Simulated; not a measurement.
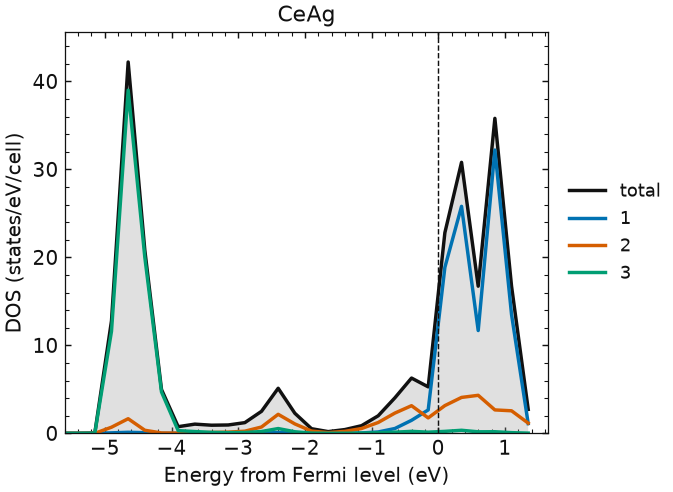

Density of states. Energies are counted from the Fermi level. The partial curves are projected on Löwdin-orthogonalised atomic shells.

System: CeAg, space group Pm-3m (No. 221), 4 atoms in the cell.

Computed with an electronic-structure code: DFT with PBE, PAW plane waves, spin-polarised, 5×6×5 k mesh, 420 eV cutoff, Fermi-Dirac smearing of 0.094 eV.

Assign each number in the legend. The candidates: Ag 4d, Ce 4f, Ce 5d.

1 is Ce 4f; 2 is Ce 5d; 3 is Ag 4d.

What is the density of states at the Fermi level?

It is a metal. The density of states at the Fermi level isn't well fixed here: it changes fast, and within 0.3 eV it runs from 5.3 to 29 per eV and cell.

This magnetic state lies 3 meV an atom above the lowest one found. Some starting moments didn't survive the run.

Run time: the run behind this (4 atoms in its input) took 3.4 min of wall time on one thread (processor not recorded). The program was a development build.
